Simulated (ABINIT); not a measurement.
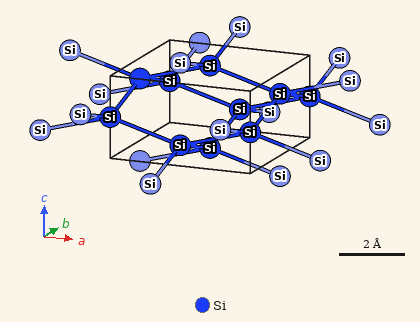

*The structure (ball-and-stick view of the cell 2 times as large as that of the calculation, set on its symmetry axes, seen slightly off an axis; neighbours outside the cell are drawn fainter). An atom can appear more than once, as a periodic image.*

## Single-point calculation of Si

The run: single-point calculation of Si (I4₁/amd, 2 atoms in the cell). Method and program: Kohn-Sham DFT of a periodic cell, LDA, PseudoDojo NC SR LDA v0.4.1 standard, no spin polarisation (ABINIT 10.8.3).

The structure derives from a Materials Project entry.

### The input
```
# Pseudopotentials
pp_dirpath "./"
pseudos "Si.upf"

# Structure
acell 3.6074588965 3.6074588965 3.6074588965 Angstrom
rprim
    -0.6573525500     0.6573525500     0.3684769329
     0.6573525500    -0.6573525500     0.3684769329
     0.6573525500     0.6573525500    -0.3684769329
ntypat 1
znucl 14
natom 2
typat 1 1
xred
     0.5000000000     0.5000000000     0.0000000000
     0.2500000000     0.7500000000     0.5000000000

# Plane-wave basis
ecut 14.0

# k points
kptopt 1
ngkpt 8 8 8
nshiftk 1
shiftk 0.0 0.0 0.0

# Exchange and correlation
ixc 7

# Bands and occupations
nband 8
occopt 3
tsmear 0.05 eV

# SCF cycle
nstep 100
tolvrs 1.0e-10

# Output
iomode 3
prtwf 0
prteig 0
prtebands 0
prtden 1
prtvha 1
prtvclmb 1
prtpot 1
prtelf 1
```

Run on 4 threads of Arm Neoverse V2, 24 GiB of memory available, shared host.

Run as:
```bash
mpirun --bind-to none -np 4 abinit run.abi > log 2>&1
```

### What the program printed
```
.Version 10.8.3 of ABINIT
 Symmetries : space group I4_1/a m d (#141); Bravais tI (body-center tetrag.)
================================================================================
 Values of the parameters that define the memory need of the present run
     intxc =       0    ionmov =       0      iscf =       7    lmnmax =       6
     lnmax =       6     mgfft =      24  mpssoang =       3    mqgrid =    3001
     natom =       2  nloc_mem =       1    nspden =       1   nspinor =       1
    nsppol =       1      nsym =      16    n1xccc =    2501    ntypat =       1
    occopt =       3   xclevel =       1
       mpw =         516          nfft =       13824          nkpt =          59
================================================================================
================================================================================

--------------------------------------------------------------------------------
------------- Echo of variables that govern the present computation ------------
--------------------------------------------------------------------------------
 -outvars: echo values of preprocessed input variables --------
            acell      6.8171093249E+00  6.8171093249E+00  6.8171093249E+00 Bohr
              amu      2.80855000E+01
             ecut      1.40000000E+01 Hartree
                       outvar_i_n : Printing only first  50 k-points.
              ixc           7
                       outvar_i_n : Printing only first  50 k-points.
         kptrlatt        8    0    0      0    8    0      0    0    8
          kptrlen      4.01911606E+01
            natom           2
            nband           8
            ngfft          24      24      24
             nkpt          59
            nstep         100
             nsym          16
           ntypat           1
                       prtocc : prtvol=0, do not print more k-points.
           occopt           3
        prtebands           0
           prteig           0
           prtelf           1
           prtpot           1
         prtvclmb           1
           prtvha           1
            prtwf           0
            rprim     -6.5735255000E-01  6.5735255000E-01  3.6847693290E-01
                       6.5735255000E-01 -6.5735255000E-01  3.6847693290E-01
                       6.5735255000E-01  6.5735255000E-01 -3.6847693290E-01
          spgroup         141
           tolvrs      1.00000000E-10
           tsmear      1.83746611E-03 Hartree
            typat      1  1
                       outvars : Printing only first  50 k-points.
           xangst     -2.1097297636E-17 -2.1097297636E-17  1.3292653897E+00
                       2.3713723046E+00 -2.0672856535E-16  6.6463269487E-01
            xcart     -3.9868114528E-17 -3.9868114528E-17  2.5119475353E+00
                       4.4812441983E+00 -3.9066037091E-16  1.2559737676E+00
             xred      5.0000000000E-01  5.0000000000E-01 -8.8966619010E-18
                       2.5000000000E-01  7.5000000000E-01  5.0000000000E-01
            znucl       14.00000

================================================================================

 chkinp: Checking input parameters for consistency.

================================================================================
== DATASET  1 ==================================================================

--- !DatasetInfo
iteration_state: {dtset: 1, }
dimensions: {natom: 2, nkpt: 59, mband: 8, nsppol: 1, nspinor: 1, nspden: 1, mpw: 516, }
cutoff_energies: {ecut:  14.0, pawecutdg:  -1.0, }
electrons: {nelect:   8.00000000E+00, charge:   0.00000000E+00, occopt:   3.00000000E+00, tsmear:   1.83746611E-03, }
meta: {optdriver: 0, ionmov: 0, optcell: 0, iscf: 7, paral_kgb: 0, }
...

 Exchange-correlation functional for the present dataset will be:
  LDA: Perdew-Wang 92 LSD fit to Ceperley-Alder data - ixc=7
  J.P.Perdew and Y.Wang, PRB 45, 13244 (1992)

 Real(R)+Recip(G) space primitive vectors, cartesian coordinates (Bohr,Bohr^-1):
 R(1)= -4.4812442  4.4812442  2.5119475  G(1)=  0.0000000  0.1115762  0.1990487
 R(2)=  4.4812442 -4.4812442  2.5119475  G(2)=  0.1115762  0.0000000  0.1990487
 R(3)=  4.4812442  4.4812442 -2.5119475  G(3)=  0.1115762  0.1115762  0.0000000
 Unit cell volume ucvol=  2.0177520E+02 bohr^3
 Angles (23,13,12)=  9.78034512E+01  9.78034512E+01  1.36756567E+02 degrees

 getcut: wavevector=  0.0000  0.0000  0.0000  ngfft=  24  24  24
         ecut(hartree)=     14.000   => boxcut(ratio)=   2.09330

--- Pseudopotential description ------------------------------------------------
- pspini: atom type   1  psp file is ./Si.upf
12 -1012 2 -1 1510                            pspcod,pspxc,lmax,lloc,mmax
     nproj     2     2     2

   1.06720633E+02                                ecore*ucvol(ha*bohr**3)
--------------------------------------------------------------------------------

================================================================================

--- !BeginCycle
iteration_state: {dtset: 1, }
solver: {iscf: 7, nstep: 100, nline: 4, wfoptalg: 0, }
tolerances: {tolvrs: 1.00E-10, }
...

     iter   Etot(hartree)      deltaE(h)  residm     vres2
 ETOT  1  -8.5071330335751    -8.507E+00 2.076E-02 3.846E-01
 ETOT  2  -8.5094146110859    -2.282E-03 4.177E-03 7.440E-03
 ETOT  3  -8.5094165034653    -1.892E-06 2.526E-03 5.080E-05
 ETOT  4  -8.5094165220758    -1.861E-08 9.693E-04 3.029E-07
 ETOT  5  -8.5094165221585    -8.265E-11 9.923E-04 1.142E-09
 ETOT  6  -8.5094165221588    -3.073E-13 2.365E-04 1.421E-12

 At SCF step    6       vres2   =  1.42E-12 < tolvrs=  1.00E-10 =>converged.

 Compute ELF
--------------------------------------------------------------------------------

 Compute kinetic energy density

 Compute gradient of the electron density
 Electron Localization Function (ELF) [min:0;max:1]
)     Maximum=    8.7246E-01  at reduced coord.    0.4167    0.6250    0.7917
)     Minimum=    1.0516E-06  at reduced coord.    0.5000    0.5000    0.0000
   Integrated=    9.7849E+01

--------------------------------------------------------------------------------
 End of ELF section

 Cartesian components of stress tensor (hartree/bohr^3)
  sigma(1 1)=  4.95747462E-05  sigma(3 2)=  0.00000000E+00
  sigma(2 2)=  4.95747462E-05  sigma(3 1)=  0.00000000E+00
  sigma(3 3)=  2.15388315E-06  sigma(2 1)=  0.00000000E+00

--- !ResultsGS
iteration_state: {dtset: 1, }
comment   : Summary of ground state results
lattice_vectors:
- [ -4.4812442,   4.4812442,   2.5119475, ]
- [  4.4812442,  -4.4812442,   2.5119475, ]
- [  4.4812442,   4.4812442,  -2.5119475, ]
lattice_lengths: [   6.81711,    6.81711,    6.81711, ]
lattice_angles: [ 97.803,  97.803, 136.757, ] # degrees, (23, 13, 12)
lattice_volume:   2.0177520E+02
convergence: {deltae: -3.073E-13, res2:  1.421E-12, residm:  2.365E-04, diffor: null, }
etotal    :  -8.50941652E+00
entropy   :   0.00000000E+00
fermie    :   2.92845394E-01
cartesian_stress_tensor: # hartree/bohr^3
- [  4.95747462E-05,   0.00000000E+00,   0.00000000E+00, ]
- [  0.00000000E+00,   4.95747462E-05,   0.00000000E+00, ]
- [  0.00000000E+00,   0.00000000E+00,   2.15388315E-06, ]
pressure_GPa:  -9.9348E-01
xred      :
- [  5.0000E-01,   5.0000E-01,  -8.8967E-18, Si]
- [  2.5000E-01,   7.5000E-01,   5.0000E-01, Si]
cartesian_forces: # hartree/bohr
- [ -0.00000000E+00,  -0.00000000E+00,  -0.00000000E+00, ]
- [ -0.00000000E+00,  -0.00000000E+00,  -0.00000000E+00, ]
force_length_stats: {min:   0.00000000E+00, max:   0.00000000E+00, mean:   0.00000000E+00, }
...

 Integrated electronic density in atomic spheres:
 ------------------------------------------------
 Atom  Sphere_radius  Integrated_density
    1        2.00000          1.74942510
    2        2.00000          1.74942510
================================================================================

 ----iterations are completed or convergence reached----

 Mean square residual over all n,k,spin=   14.521E-07; max=  23.648E-05
 reduced coordinates (array xred) for    2 atoms
       0.500000000000      0.500000000000     -0.000000000000
       0.250000000000      0.750000000000      0.500000000000
 rms dE/dt=  0.0000E+00; max dE/dt=  0.0000E+00; dE/dt below (all hartree)
    1       0.000000000000      0.000000000000      0.000000000000
    2       0.000000000000      0.000000000000      0.000000000000

 cartesian coordinates (angstrom) at end:
    1     -0.00000000000000    -0.00000000000000     1.32926538974514
    2      2.37137230463446    -0.00000000000000     0.66463269487257

 cartesian forces (hartree/bohr) at end:
    1     -0.00000000000000    -0.00000000000000    -0.00000000000000
    2     -0.00000000000000    -0.00000000000000    -0.00000000000000
 frms,max,avg= 0.0000000E+00 0.0000000E+00   0.000E+00  0.000E+00  0.000E+00 h/b

 cartesian forces (eV/Angstrom) at end:
    1     -0.00000000000000    -0.00000000000000    -0.00000000000000
    2     -0.00000000000000    -0.00000000000000    -0.00000000000000
 frms,max,avg= 0.0000000E+00 0.0000000E+00   0.000E+00  0.000E+00  0.000E+00 e/A
 length scales=  6.817109324855  6.817109324855  6.817109324855 bohr
              =  3.607458896500  3.607458896500  3.607458896500 angstroms
 Fermi (or HOMO) energy (hartree) =   0.29285   Average Vxc (hartree)=  -0.39902
 Eigenvalues (hartree) for nkpt=  59  k points:
 kpt#   1, nband=  8, wtk=  0.00195, kpt=  0.0000  0.0000  0.0000 (reduced coord)
  -0.21811    0.20220    0.20220    0.22533    0.35053    0.56736    0.62159    0.62306
      occupation numbers for kpt#   1
   2.00000    2.00000    2.00000    2.00000    0.00000    0.00000    0.00000    0.00000
 prteigrs : prtvol=0 or 1, do not print more k-points.

--- !EnergyTerms
iteration_state     : {dtset: 1, }
comment             : Components of total free energy in Hartree
kinetic             :  3.15846498390781E+00
hartree             :  8.90299709067900E-02
xc                  : -3.15149631435754E+00
Ewald energy        : -9.82209176886148E+00
psp_core            :  5.28908585023084E-01
local_psp           : -6.05116283682640E-01
non_local_psp       :  1.29322579700253E+00
internal            : -8.50907503006144E+00
'-kT*entropy'       : -3.41492097361631E-04
total_energy        : -8.50941652215880E+00
total_energy_eV     : -2.31553019712396E+02
band_energy         :  7.18159841230403E-01
...

 Cartesian components of stress tensor (hartree/bohr^3)
  sigma(1 1)=  4.95747462E-05  sigma(3 2)=  0.00000000E+00
  sigma(2 2)=  4.95747462E-05  sigma(3 1)=  0.00000000E+00
  sigma(3 3)=  2.15388315E-06  sigma(2 1)=  0.00000000E+00

-Cartesian components of stress tensor (GPa)         [Pressure= -9.9348E-01 GPa]
- sigma(1 1)=  1.45853939E+00  sigma(3 2)=  0.00000000E+00
- sigma(2 2)=  1.45853939E+00  sigma(3 1)=  0.00000000E+00
- sigma(3 3)=  6.33694302E-02  sigma(2 1)=  0.00000000E+00

== END DATASET(S) ==============================================================
================================================================================

 -outvars: echo values of variables after computation  --------
            acell      6.8171093249E+00  6.8171093249E+00  6.8171093249E+00 Bohr
           etotal     -8.5094165222E+00
            fcart     -0.0000000000E+00 -0.0000000000E+00 -0.0000000000E+00
                      -0.0000000000E+00 -0.0000000000E+00 -0.0000000000E+00
            rprim     -6.5735255000E-01  6.5735255000E-01  3.6847693290E-01
                       6.5735255000E-01 -6.5735255000E-01  3.6847693290E-01
                       6.5735255000E-01  6.5735255000E-01 -3.6847693290E-01
           strten      4.9574746160E-05  4.9574746160E-05  2.1538831532E-06
                       0.0000000000E+00  0.0000000000E+00  0.0000000000E+00
           xangst     -2.1097297636E-17 -2.1097297636E-17  1.3292653897E+00
                       2.3713723046E+00 -2.0672856535E-16  6.6463269487E-01
             xred      5.0000000000E-01  5.0000000000E-01 -8.8966619010E-18
                       2.5000000000E-01  7.5000000000E-01  5.0000000000E-01
 Calculation completed.
```

### Key numbers

| quantity | value |
| --- | --- |
| outcome | converged |
| space group (tolerance 0.01 Å) | I4₁/amd (141) |
| electrons treated | 8 |
| free energy | −231.5530 eV |
| Fermi energy | 7.969 eV |
| gap on the k-point mesh | none (metallic) |
| pressure | −0.99 GPa |
| largest force (length of the vector) | under 0.001 eV/Å |
| wall time | 2.1 s (CPU time 8 s) |
| peak memory | 0.24 GiB |
